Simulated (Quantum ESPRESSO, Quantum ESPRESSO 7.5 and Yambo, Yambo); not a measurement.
# GaAs (F-43m): Bethe-Salpeter spectra with Yambo

Wanted: excitons and ε₂ of GaAs (F-43m), with cost.

Calculated with Quantum ESPRESSO 7.5 and Yambo 5.3.0; PBE and many-body steps on it, plane waves.

## Step 1: The starting structure

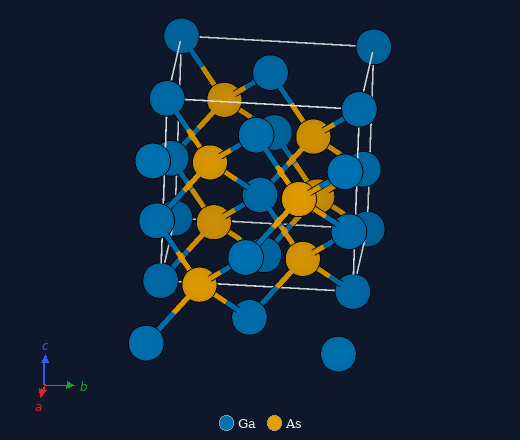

The starting structure, seen slightly off an axis (gallium blue, arsenic orange). 2×1×1 cells are drawn. This picture shows the conventional cell, with its axes. Bonds to atoms that aren't drawn are left out. Some periodic images of atoms are drawn too.

Coordinates:

```cif
data_structure
_symmetry_space_group_name_H-M 'F-43m'
_symmetry_Int_Tables_number 216
_cell_length_a 5.6537
_cell_length_b 5.6537
_cell_length_c 5.6537
_cell_angle_alpha 90.000
_cell_angle_beta 90.000
_cell_angle_gamma 90.000
_cell_volume 180.72
loop_
_atom_site_label
_atom_site_type_symbol
_atom_site_symmetry_multiplicity
_atom_site_Wyckoff_symbol
_atom_site_fract_x
_atom_site_fract_y
_atom_site_fract_z
_atom_site_occupancy
Ga1 Ga 4 a 0.00000 0.00000 0.00000 1
As1 As 4 d 0.25000 0.25000 0.75000 1
```

The cell and positions come from the Crystallography Open Database and are kept as given unless a step says otherwise.

## Step 2: Empty states on the mesh, 4×4×4 mesh, 116 bands

This step: Quantum ESPRESSO 7.5; DFT, PBE, plane waves, norm-conserving pseudopotentials.

The sums over transitions need many empty states on a uniform mesh; this step solves for them.

Input file pw.in:

```
&control
  calculation = 'nscf'
  prefix = 'x'
  outdir = 'o'
  pseudo_dir = 'pseudo'
/
&system
  ibrav = 0
  nat = 2
  ntyp = 2
  ecutwfc = 76.0
  nbnd = 116
  force_symmorphic = .true.
/
&electrons
  conv_thr = 1e-9
  electron_maxstep = 80
  diago_full_acc = .true.
  diago_thr_init = 5e-6
/
ATOMIC_SPECIES
  Ga 69.723 Ga.upf
  As 74.922 As.upf
CELL_PARAMETERS angstrom
  0.0000000000 2.8268500000 2.8268500000
  2.8268500000 0.0000000000 2.8268500000
  2.8268500000 2.8268500000 0.0000000000
ATOMIC_POSITIONS crystal
  Ga 0.0000000000 0.0000000000 0.0000000000
  As 0.2500000000 0.2500000000 0.2500000000
K_POINTS automatic
  4 4 4 0 0 0
```

The run is started by

```sh
> OMP_NUM_THREADS=1 mpirun -n 4 pw.x -nk 4 -in pw.in > pw.out
```

Output:

```text
Program PWSCF v.7.5 starts

     This program is part of the open-source Quantum ESPRESSO suite
     for quantum simulation of materials; please cite
         "P. Giannozzi et al., J. Phys.:Condens. Matter 21 395502 (2009);
         "P. Giannozzi et al., J. Phys.:Condens. Matter 29 465901 (2017);
         "P. Giannozzi et al., J. Chem. Phys. 152 154105 (2020);
     in publications or presentations arising from this work. More details at

     Atomic positions and unit cell read from directory:
     o/x.save/

     Message from routine setup:
[...]
68.8713  69.6698  71.9647  71.9647  72.2720  72.2720  72.8241  73.2306
     [... 3 further rows ...]
    95.1102  95.1102  95.6113  95.6113  95.7373  95.9313  96.2723  96.2723
    97.0175  97.0175  97.5774  99.6722

          k = 0.3536 0.0000 0.0000 (  3399 PWs)   bands (ev):

     [... further k-points ...]

     highest occupied, lowest unoccupied level (ev):     8.8080    9.3217

     XML data file, pseudopotentials, collected wavefunctions

=------------------------------------------------------------------------------=
   JOB DONE.
=------------------------------------------------------------------------------=
```

Run time: 7.6 s. Hardware: 4 MPI ranks of Arm Neoverse V1, shared host; peak memory 0.33 GiB; 30 s of CPU time.

This step gave:

* gap: 0.5137 eV
* k of the valence top: 0, 0, 0
* k of the conduction bottom: 0, 0, 0
* least direct gap: 0.5137 eV
* k points computed: 8
* lowest point of the top converged band, above the valence top: 87.1854 eV

On this mesh the gap is 0.514 eV.

The density comes from a self-consistent run that is not shown.

## Step 3: Conversion and set-up

This step: Yambo 5.3.0; conversion and set-up on PBE, plane waves, norm-conserving pseudopotentials.

The states are converted to the many-body program's format and the q mesh is built.

The run is started by

```sh
> (cd o/x.save; p2y > p2y.log; mv SAVE ../..); yambo > setup.log
```

Output:

```text
 Yambo, version 5.3.0

 [02] CORE Variables Setup
 =========================

  [02.01] Unit cells
  ==================

  Cell kind             :  FCC
  Atoms in the cell     :  Ga  As
  number of Ga atoms    :  1
  number of As atoms    :  1

  List of atomic masses
  Mass of Ga    :  69.72300
  Mass of As    :  74.92200

  List of atomic coordinates    : [cc]
  Ga1       :  0.000000  0.000000  0.000000  order 1
  As1       :  2.670986  2.670986  2.670986  order 2

  Alat factors          :  5.341972  5.341972  5.341972 [a.u.]
  Direct lattice volume :  304.8842 [a.u.]
[...]
==========================================

 IBZ Q-points                                      :   8
 BZ  Q-points                                      :   64

 K/Q-points units:
 rlu = crystal or reduced units; cc = cartesian coordinates; iku = interal k-units

 Q [1]          [rlu]:  0.000000  0.000000  0.000000
 Q [2]          [rlu]: -0.91587E-18 -0.91587E-18  0.25000
 Q [3]          [rlu]:  0.18317E-17  0.18317E-17 -0.50000
[...]
Q [7]          [rlu]:  0.52231E-17 -0.50000     -0.50000
 Q [8]          [rlu]:  0.250000 -0.500000 -0.250000

  [03.01] X indexes
  =================

   [03.01.01] Sigma indexes
   ========================

 [06] Game Over & Game summary
```

## Step 4: Screening and self-energy, 4×4×4 mesh, 116 bands, screening to 129.3 eV

Now the one-shot GW correction: screening in the RPA, then the self-energy of the levels asked for.

This step: G0W0 on PBE, plane waves, norm-conserving pseudopotentials.

Input file gw1.in:

```
HF_and_locXC
gw0
dyson
ppa
em1d
rim_cut
RandQpts= 1000000
RandGvec= 1 RL
EXXRLvcs= 76 Ry
VXCRLvcs= 304 Ry
Chimod= "HARTREE"
% BndsRnXp
 1 | 116 |
%
NGsBlkXp= 9.5 Ry
% LongDrXp
 1 | 1 | 1 |
%
% GbndRnge
 1 | 116 |
%
DysSolver= "n"
ExtendOut
PPAPntXp= 27.21138 eV
% QPkrange
 1 | 8 | 12 | 18 |
%
```

The run is started by

```sh
> OMP_NUM_THREADS=1 mpirun -n 4 yambo -F gw1.in -J gw1 -C gw1 > gw1.log
```

Output:

```text
 Yambo, version 5.3.0

 [02] CORE Variables Setup
 =========================

  [... cell, symmetries and grids as in the set-up ...]

  [02.05] Energies & Occupations
  ==============================

  [X] === General ===
  [X] Electronic Temperature                        :  0.000000  0.000000 [eV K]
  [X] Bosonic    Temperature                        :  0.000000  0.000000 [eV K]
  [X] Finite Temperature mode                       : no
  [X] El. density                                   :  0.61975E+24 [cm-3]
[...]
Sx RL components                                 :   3527

   QP @ state[ 1 ] K range                          :   1   8
   QP @ state[ 1 ] b range                          :  12  18
   GF energies kind                                 : Perdew, Burke & Ernzerhof(X)+Perdew, Burke & Ernzerhof(C)
   GF WF`s kind                                     : Perdew, Burke & Ernzerhof(X)+Perdew, Burke & Ernzerhof(C)
   Xs energies kind                                 : Perdew, Burke & Ernzerhof(X)+Perdew, Burke & Ernzerhof(C)
   Xs WF`s kind                                     : Perdew, Burke & Ernzerhof(X)+Perdew, Burke & Ernzerhof(C)

 [11] Game Over & Game summary
```

Numbers from this step:

- G0W0 gap on the mesh: 1.128 eV
- starting gap on the mesh: 0.5137 eV
- k of the valence top: 0, 0, 0
- k of the conduction bottom: 0, 0, 0
- least direct G0W0 gap on the computed points: 1.128 eV

The gap on the mesh goes from 0.51 eV to 1.13 eV, a correction of +0.61 eV.

The gap opens by 0.615 eV; the next steps shift the empty bands rigidly by 0.615 eV.

## Step 5: Excitons

Optical absorption needs the electron-hole interaction, solved here in a basis of vertical transitions on the mesh.

This step: Bethe-Salpeter equation on PBE with a scissors shift, plane waves, norm-conserving pseudopotentials.

Input file bse3.in:

```
optics
bss
bse
em1s
dipoles
rim_cut
RandQpts= 1000000
RandGvec= 1 RL
Chimod= "HARTREE"
BSKmod= "SEX"
BSEmod= "resonant"
BSSmod= "d"
BSENGexx= 30 Ry
BSENGBlk= 6 Ry
% BSEQptR
 1 | 1 |
%
% BSEBands
 12 | 18 |
%
% BEnRange
 0 | 6 | eV
%
% BDmRange
 0.1 | 0.1 | eV
%
BEnSteps= 121
% BLongDir
 1 | 0 | 0 |
%
% BndsRnXs
 1 | 61 |
%
NGsBlkXs= 6 Ry
% LongDrXs
 1 | 1 | 1 |
%
% KfnQP_E
 0.615 | 1.0 | 1.0 |
%
WRbsWF
```

The run is started by

```sh
> OMP_NUM_THREADS=1 mpirun -n 4 yambo -F bse3.in -J bse3 -C bse3 > bse3.log
```

Output:

```text
 Yambo, version 5.3.0

 [02] CORE Variables Setup
 =========================

  [... cell, symmetries and grids as in the set-up ...]

  [02.05] Energies & Occupations
  ==============================

  [X] === General ===
  [X] Electronic Temperature                        :  0.000000  0.000000 [eV K]
  [X] Bosonic    Temperature                        :  0.000000  0.000000 [eV K]
  [X] Finite Temperature mode                       : no
  [X] El. density                                   :  0.61975E+24 [cm-3]
  [X] Fermi Level                                   :  8.808015 [eV]

  [X] === Gaps and Widths ===
  [X] Conduction Band Min                           :  0.513686 [eV]
  [X] Valence Band Max                              :  0.000000 [eV]
  [X] Filled Bands                                  :  14
  [X] Empty Bands                                   :   15  116
  [X] Direct Gap                                    :  0.513686 [eV]
  [X] Direct Gap localized at k                     :  1
  [X] Indirect Gap                                  :  0.513686 [eV]
  [X] Indirect Gap between kpts                     :  1  1
  [X] Last valence band width                       :  3.339526 [eV]
  [X] 1st conduction band width                     :  4.109682 [eV]

 [03] Transferred momenta grid and indexing
 ==========================================

 [BZ sampling] Q-grid is User defined and/or read from the database

 IBZ Q-points                                      :   8
 BZ  Q-points                                      :   64

 K/Q-points units:
 rlu = crystal or reduced units; cc = cartesian coordinates; iku = interal k-units

 Q [1]          [rlu]:  0.000000  0.000000  0.000000
 Q [2]          [rlu]: -0.91587E-18 -0.91587E-18  0.25000
 Q [3]          [rlu]:  0.18317E-17  0.18317E-17 -0.50000
 Q [4]          [rlu]: -0.26116E-17  0.25000      0.25000
 Q [5]          [rlu]:  0.71282E-16  0.25000      0.50000
 Q [6]          [rlu]:  0.18317E-17  0.25000     -0.25000
 Q [7]          [rlu]:  0.52231E-17 -0.50000     -0.50000
 Q [8]          [rlu]:  0.250000 -0.500000 -0.250000

  [03.01] X + BSE indexes
  =======================

   [03.01.01] Sigma indexes
   ========================

 [04] Coloumb potential Random Integration (RIM)
 ===============================================

  [04.01] RIM initialization
  ==========================

  * Diagonal components only detected *

  8 x (sBL volume)        :  0.101699 [a.u.]
  sBZ random points       :  1000000
  Points outside the sBZ  :   7987327
  RL volume               :  0.813588 [a.u.]
  Integrated volume       :  0.814879 [a.u.]

  [04.02] RIM integrals
  =====================

  Gamma point sphere radius             :  0.084669 [a.u.]
  Points outside the sphere             :   799513
  [Int_sBZ(q=0) 1/q^2]*(Vol_sBZ)^(-1/3) =:  7.764325
                                 should be <:  7.795600

  Summary of Coulomb integrals for non-metallic bands |Q|[au] RIM/Bare

  Q [1] 0.100000E-4 0.995988 * Q [2] 0.254653 1.066317
  Q [4] 0.294048 1.065091 * Q [6] 0.415847 1.027759
  Q [5] 0.487623 1.020584 * Q [3] 0.509306 1.018268
  Q [7] 0.588096 1.014689 * Q [8] 0.657511 1.011648

 [05] External/Internal QP corrections
 =====================================

 [QP_apply] Action to be applied: USER defined scissor

  [05.01]  QP corrections report
  ==============================

  [K+QP] === General ===
  [K+QP] Electronic Temperature                     :  0.000000  0.000000 [eV K]
  [K+QP] Bosonic    Temperature                     :  0.000000  0.000000 [eV K]
  [K+QP] Finite Temperature mode                    : no
  [K+QP] El. density                                :  0.61975E+24 [cm-3]
  [K+QP] Fermi Level                                :  0.000000 [eV]

  [K+QP] === Gaps and Widths ===
  [K+QP] Conduction Band Min                        :  1.128686 [eV]
  [K+QP] Valence Band Max                           :  0.000000 [eV]
  [K+QP] Filled Bands                               :  14
  [K+QP] Empty Bands                                :   15  116
  [K+QP] Direct Gap                                 :  1.128686 [eV]
  [K+QP] Direct Gap localized at k                  :  1
  [K+QP] Indirect Gap                               :  1.128686 [eV]
  [K+QP] Indirect Gap between kpts                  :  1  1
  [K+QP] Last valence band width                    :  3.339526 [eV]
  [K+QP] 1st conduction band width                  :  4.109682 [eV]

  [coarse-grid] Minimum Bare Gap        [ev]:  0.513686
  [coarse-grid] Minimum Gap Correction  [ev]:  0.615000

  Eqp @ K [1]
  -35.20871 -35.20871 -35.20871 -35.19928 -35.19928 -14.82380 -14.82380 -14.82380
   -14.7467     -14.7467     -12.7273    -0.212764E-8 -0.101958E-8   0.00000      1.12869      4.35371
    4.35371   4.35371   8.21879  10.77735  10.77735  12.19473  12.19473  12.19473
   15.17453  26.26652  26.26652  26.26652  27.30354  27.30354  27.30354  27.69199
  Eqp @ K [2]
  -35.20835 -35.20796 -35.20796 -35.19869 -35.19869 -14.86645 -14.81249 -14.81249
  -14.74630 -14.74630 -12.03589  -4.13756  -0.67733  -0.67733   2.06643   5.21971
[...]
Eqp @ K [3]
[...]
Eqp @ K [4]
[...]
Eqp @ K [5]
[...]
[... 2 further k-points ...]
  Eqp @ K [8]
[...]
-14.75690 -14.74294 -10.17078  -6.62826  -3.53235  -3.33953   5.23837   5.33970
    6.03096   6.66706  11.68873  12.89649  13.93248  14.38688  17.46033  18.38962
   18.45406  18.97848  20.34243  21.63223  22.11725  23.66761  25.23119  25.52335

 [06] Dipoles
 ============

  [06.01] Setup: observables and procedures
  =========================================

  [WARNING] [r,Vnl^pseudo] included in position and velocity dipoles.

  [WARNING] In case H contains other non local terms, these are neglected

 [07] Static Dielectric Matrix
 =============================

 [WR./bse3//ndb.em1s]------------------------------------------------------------
  Brillouin Zone Q/K grids (IBZ/BZ)                :    8   64    8   64
  RL vectors                                       :   4279 [WF]
  Coulomb cutoff potential                         : none
  Electronic Temperature                           :  0.000000 [K]
  Bosonic    Temperature                           :  0.000000 [K]
  Static diel. fun.  energies                      : Perdew, Burke & Ernzerhof(X)+Perdew, Burke & Ernzerhof(C)
  wavefunctions                                    : Perdew, Burke & Ernzerhof(X)+Perdew, Burke & Ernzerhof(C)
  Global Gauge                                     : length
  X matrix size                                    :   89
  X band range                                     :    1   61
  X e/h energy range                               : -1.000000 -1.000000 [eV]
  X Time ordering                                  : T
  X Hxc Kernel                                     : HARTREE
  X Drude frequency                                :  0.000000  0.000000
  X poles                                          :  100.0000 [o/o]
  RL vectors in the sum                            :   4279
  [r,Vnl] included                                 : yes
  Field direction                                  :  0.577350E-5  0.577350E-5  0.577350E-5
  BZ energy Double Grid                            : no
  BZ energy DbGd points                            : 0
  BZ Q point size factor                           : -1.000000
  X Optical Averaged directions                    : none

 [08] Bethe Salpeter Equation driver
 ===================================

  [08.01] Bethe Salpeter Equation @q1
  ===================================

   [08.01.01] Transition pre-analysis @q1
   ======================================

   [08.01.02] Transition Groups build-up @q1
   =========================================

   [BSK] Transition groups (total):  16
   [BSK] Size (resonant):   768
   [BSK]         (total):   768
   [BSK] N. of matrices :  1

   [08.01.03] Loading Dipoles @q1
   ==============================

   [08.01.04] Independent Particles properties @q1
   ===============================================

   ==========================================================

   [BSE] Exchange components :   893
   [BSE] Correlation components :    89   387

    [08.01.05.01] Screened interaction header I/O
    =============================================

    [08.01.05.02] Main kernel loop
    ==============================

    [08.01.05.03] Wave-Function Phases
    ==================================

    [BSE] WF phases found       :  51.11607 [o/o]

   [08.01.06] BSE solver(s) @q1
   ============================

   [08.01.07] Diago Solver @q1
   ===========================

 [11] Game Over & Game summary
```

Numbers from this step:

* transitions in the window: 768
* direct gap of the transition levels: 1.129 eV
* lowest state: 1.121 eV
* first strong exciton (over a fiftieth of the strongest listed): 1.121 eV
* binding of the lowest state below the direct gap: 0.007846 eV
* Coulomb term of one mesh cell: 0.02341 eV

The binding is 0.34 times the screened Coulomb term of one mesh cell (0.02 eV), so it is not shown settled.

The lowest state lies at 1.121 eV, 0.008 eV under the direct gap.

Lines within 3 meV are set at the lowest of them, and the highest group, which the list may cut short, is left out; lines within 3 meV are set at the lowest of them, and the highest group, which the list may cut short, is left out. Lines of the exciton spectrum (strongest = 100):

| position (eV) | lines merged | strength, relative |
| --- | --- | --- |
| 1.121 | 3 | 100 |
| 2.635 | 3 | 48 |
| 2.668 | 3 | 0.0 |
| 2.700 | 2 | 0.0 |
| 2.748 | 3 | 0.1 |

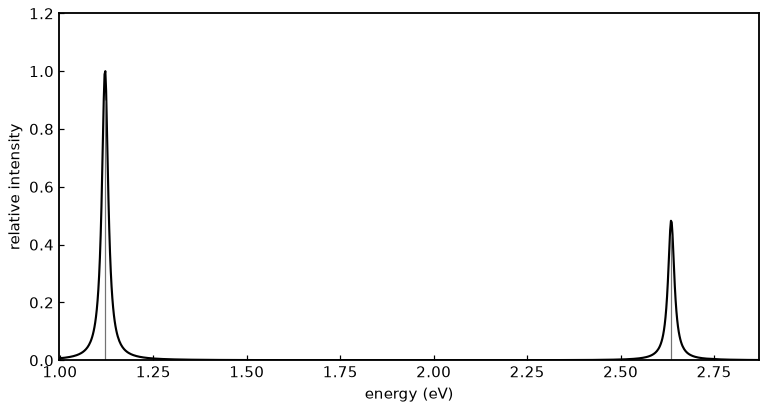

The exciton spectrum, broadened with Lorentzians of width 0.020 eV; bars mark the lines.

The ε₂ has structure finer than the step of the table below, so its rows give means over 0.25 eV, whole bins alone (the curve runs from 0 to 6 eV). Peaks (eV: height): BSE 1.100: 323, 2.650: 161, 4.500: 53.0; no electron-hole interaction 1.150: 295, 2.750: 155, 4.850: 73.2.

Field along x; broadening 0.1 eV; transition window only. Limits: finite bands, cutoff and mesh; exchange with frozen shells missing; screening runs away on this mesh; no spin-orbit coupling; coarse k mesh; exciton not shown settled in the k mesh. ε₂ against photon energy; means over each step:

| photon energy (eV) | BSE | no electron-hole interaction |
| --- | --- | --- |
| 0.25 | 4.85 | 4.36 |
| 0.50 | 9.36 | 8.35 |
| 0.75 | 26.4 | 23.1 |
| 1.00 | 164 | 143 |
| 1.25 | 156 | 150 |
| 1.50 | 26.1 | 24.7 |
| 1.75 | 11.0 | 9.89 |
| 2.00 | 8.73 | 7.12 |
| 2.25 | 14.4 | 9.14 |
| 2.50 | 73.9 | 29.0 |
| 2.75 | 84.0 | 109 |
| 3.00 | 14.5 | 27.7 |
| 3.25 | 6.04 | 7.82 |
| 3.50 | 4.25 | 4.60 |
| 3.75 | 4.67 | 4.30 |
| 4.00 | 10.4 | 7.33 |
| 4.25 | 40.6 | 27.4 |
| 4.50 | 45.1 | 38.5 |
| 4.75 | 31.5 | 51.8 |
| 5.00 | 10.9 | 35.8 |
| 5.25 | 3.98 | 8.32 |
| 5.50 | 4.76 | 9.02 |
| 5.75 | 7.67 | 12.6 |

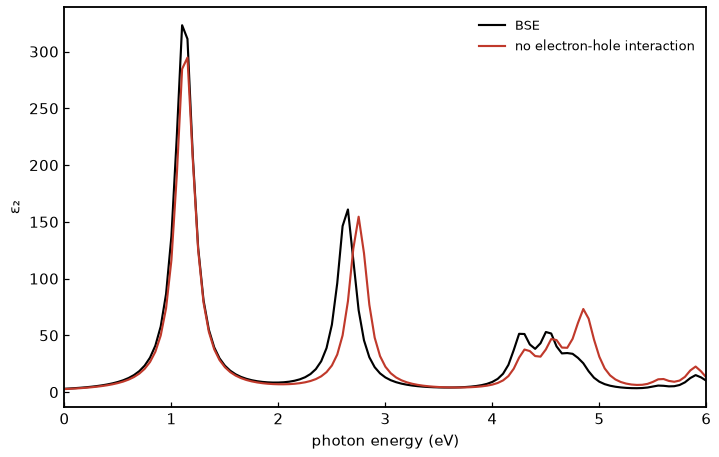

ε₂ against photon energy.

(Part 1 of 3 ends here.)

[Paths, hosts, dates, memory and timing lines, banners, echoed tables and standing remarks are left out of the program output.]

[Logs are printed without paths, hosts, clocks, repeated set-up lines and the standing remarks that a program may print on its own settings, such as how far it seeks lower states.]

[Runs of the session that timed out or met a known fault of the program may be left out.]

[Hosts, paths, dates, database ids (printed as entryN), source tags and the programs' standing remarks are cut or masked in the printed files.]
